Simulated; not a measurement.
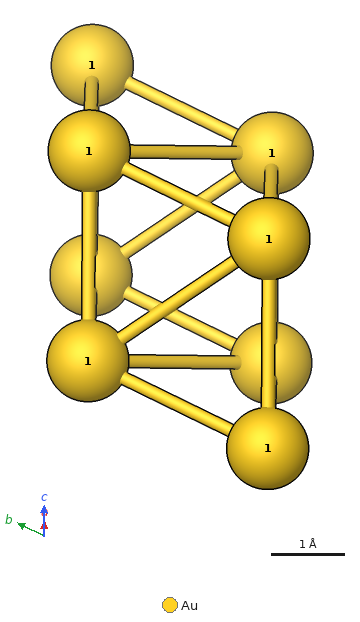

The structure (ball-and-stick view of the reduced cell, seen at an oblique angle; atoms are numbered from 1 in the order of the input). Near neighbours in the crystal (not all of them lie inside the picture): Au has 12 Au at 2.86 to 3.10 Å.

# Single-point calculation, with input and output: Au

The run: single-point calculation of Au (1 atom in the cell). Method and program: DFT, PBE, plane waves, PAW, no spin polarisation.

The structure derives from a Materials Project entry. Figures and captions count atoms from 1; the log counts them from 0 in places.

### What the program printed
```
Engine: dft, x86_64-unknown-linux-gnu
Pseudopotentials: kind: paw
Pseudopotential: Au, paw, valence charge 19, recommended cutoff 420 eV (normal), Au.paw
Functional definition: PBE
  parameter kappa = 0.804
  parameter beta = 0.06672455060314922
  exchange = pbe_x(kappa = kappa, mu = beta*pi^2/3)
  correlation = pbe_c(beta = beta)
Crystal: 1 atoms, lattice volume = 18.582 Å³
Basis set: ecut = 420 eV, 357 PW (Γ), exchange–correlation on 48×48×40 points (8 copies of the dense FFT grid, shifted against one another)
Bands: 14, of which v1, the nominal top of the filled ones, is band 10 counted from 1 (9 counted from 0)
Symmetry: 4 space group operations
Space group: C2/m (ITA 12), of the structure as read, at distance tolerance 2.6e-5 Å
k-points: 589 of 2160
Non-local potential: Au, projectors of the file, l = 0: 3, l = 1: 2, l = 2: 2, l = 3: 1
PAW form: soft (Blöchl's): semilocal exchange-correlation on the pseudo side does not see the compensation charge
PAW one-centre angular grid: Au, 590 points (default); XC on 64 Gauss nodes
Initial density: superposition of atomic densities (neutral atoms: chi_scale 0, normalization atom), corrected by the library's trained network
Initial wavefunctions: pseudopotential atomic-orbital guess
Functional: x = pbe(κ = 0.804, μ = 0.2195149727645171), c = pbe(β = 0.06672455060314922)
SCF iter   1: F=—  HF=-13149.304698 eV  |F-HF|=—  |Δ(HF+E_count)|=         —  Δρ=1.55e-3  dr2=9.64e-5  ethr=1.77e-3  ⟨swp⟩=4.9  Hψ=43617  notcnv=0
preconditioner: auto → none  [insulator: Δε(μ)=0.006 eV  Ē_g=15.226 eV  σ=0.005 eV  W_gap=0.73  n_scr=6 (ndim 8)  ℏωp=28.6 eV  f_vac=0.000  D(μ)=0.68/eV (n_scr^D=6)  ε∞_Penn≈4.5]
SCF iter   2: F=—  HF=-13149.305113 eV  |F-HF|=—  |Δ(HF+E_count)|=   4.14e-4  S|Δr|=    0.00e0  Δρ=7.65e-4  dr2=1.94e-5  ethr=5.07e-7  ⟨swp⟩=2.7  Hψ=21722  notcnv=0  defer=283
SCF iter   3: F=—  HF=-13149.305182 eV  |F-HF|=—  |Δ(HF+E_count)|=   6.95e-5  S|Δr|=    0.00e0  Δρ=8.65e-5  dr2=4.74e-7  ethr=1.02e-7  ⟨swp⟩=2.0  Hψ=13571  notcnv=0  defer=283
SCF iter   4: F=—  HF=-13149.305183 eV  |F-HF|=—  |Δ(HF+E_count)|=   8.89e-7  S|Δr|=    0.00e0  Δρ=3.44e-5  dr2=1.98e-7  ethr=5.26e-10  ⟨swp⟩=6.6  Hψ=36887  notcnv=0
SCF iter   5: F=-13149.305183 eV  HF=-13149.305183 eV  |F-HF|=1.98e-9  |Δ(HF+E_count)|=   3.86e-8  S|Δr|=    0.00e0  Δρ=5.21e-6  dr2=1.22e-9  ethr=5.26e-10  ⟨swp⟩=4.0  Hψ=24855  notcnv=0
SCF 1 converged in 5 iterations: F = -13149.305183 eV  dr2 = 1.22e-9
  greatest PAW one-centre occupation: 1.000 electrons in one spin orbital (limit 2), on the Au atom at site 0 (counted from 0), in its partial waves of l = 0
```

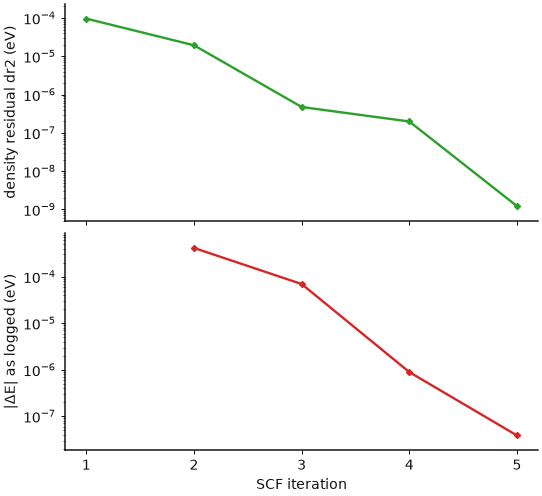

Convergence of the self-consistent field: density residual dr2 and size of the energy change against the SCF iteration. The residual falls at every step.

```
SCF converged after 5 iterations
Stability not checked: this state was not tested for a lower state beside it, because cold or Methfessel-Paxton smearing, or corrected tetrahedra, fill the levels in a way that the test cannot read (fill_not_monotonic; see scf.lower_state_search)
Free energy (F): -13149.305183 eV
Harris-Foulkes:  -13149.305183 eV  (|F-HF|=1.98e-9)
Internal energy: -13149.305182 eV  (E = F + TS)
E sigma→0 (E₀):  -13149.305183 eV
Entropy (-TS):   -0.000001 eV (-0.001 meV/atom)
Fermi energy:    18.370374 eV
--- Per-component energies (eV) ---
  E_band       = -244.075027
  E_kinetic    = 603.759484
  E_local      = -1841.585648  (includes V_loc(G=0)·N_el)
  E_nonlocal   = 74.370470
  E_hartree    = 777.744330
  E_xc         = -227.442493
  E_vxc        = -274.449755  (∫ρ·V_xc dr)
  E_paw        = -9706.761672  (= ΣΔE_a)
  E_vpaw       = -361.660364  (= ΣTr[D̂ρ^β])
  E_aug_tail   = 0.001454  (compensation charges beyond the density's cutoff)
  E_ewald      = -2829.391108
  E_smearing   = -0.000001  (= −TS)
  E_closure    = 0.000000  (closes the sum)
  Σ components = -13149.305183   (vs F -13149.305183, Δ=0.00e0)
--- Forces (eV/Å), atoms counted from 1 ---
  atom   1  Au     0.00000000    -0.00000000     0.00000000
  max |Σ_I F_I| component: 2.47e-32 eV/Å
--- Stress (GPa, compression-positive) ---
       -3.919936      -0.153621      -0.116853
       -0.153621      -4.097322       0.067465
       -0.116853       0.067465      -0.009090
  P = ⅓ Tr σ = -2.6754 GPa (-26.754 kbar)
--- Band table (eV; the first three rows and the last of 589) ---
  k-point 0: bands = ["-86.8225", "-38.2005", "-38.1914", "-38.1835", "9.3495", "13.6004", "13.6326", "14.7585", "15.5021", "15.5471", "32.6203", "35.2052", "35.3132", "39.3431"]
  k-point 1: bands = ["-86.8219", "-38.2098", "-38.1936", "-38.1856", "9.5260", "13.6945", "13.7234", "14.6693", "15.4392", "15.4823", "32.8395", "35.3356", "35.4401", "37.8228"]
  k-point 2: bands = ["-86.8202", "-38.2364", "-38.1997", "-38.1913", "10.0387", "13.9574", "13.9756", "14.4465", "15.2787", "15.3171", "33.3251", "35.6473", "35.7457", "35.7706"]
  k-point 588: bands = ["-86.8157", "-38.3383", "-38.2179", "-38.2010", "11.6603", "13.5038", "14.7077", "16.0671", "16.3228", "17.6683", "20.6443", "32.5883", "34.5086", "36.6253"]
```

This output came from the following input.

### The input
```yaml
crystal:
  lattice:
    - [3.0949744691, 1.56536e-05, -0.0129548225]
    - [-1.5474736782, 2.6803343411, 0.0129548225]
    - [-1.5569303032, 0.8988941296, 2.2486947526]
  atoms:
    - { symbol: Au, position: [0.0, 0.0, 0.0] }
basis:
  ecutwfc: 420
kpoints:
  mp_grid: { grid: [12, 12, 15] }
hamiltonian:
  xc: pbe
scf:
  occupations: { method: methfessel_paxton, width: 0.005 }
output:
  forces: true
  eigenvalues: true
  stress: true
```

Run as:
```bash
dft run input.yaml --threads 8 --pin off --max-ram 20480MiB --backend cpu --events-out ev --progress --plain --runs-dir out
```

### Results in brief

- outcome: converged
- space group (tolerance 0.01 Å): C2/m (12)
- electrons treated: 19
- free energy: −13149.3052 eV
- Fermi energy: 18.370 eV
- gap on the k-point mesh: none (metallic)
- pressure: −2.68 GPa
- largest force (length of the vector): under 0.001 eV/Å
- hardware: 8 threads of Intel Xeon @ 2.70GHz, 189 GiB of memory available, shared host
- wall time: 1.9 s (CPU time 9.6 s)
- peak memory: 0.47 GiB

### Notes

Settings chosen away from the usual ones: scf.occupations.method set to methfessel_paxton (from gaussian); scf.occupations.width set to 0.005 (from 0.1). Spin–orbit coupling is left out, which matters for Au.
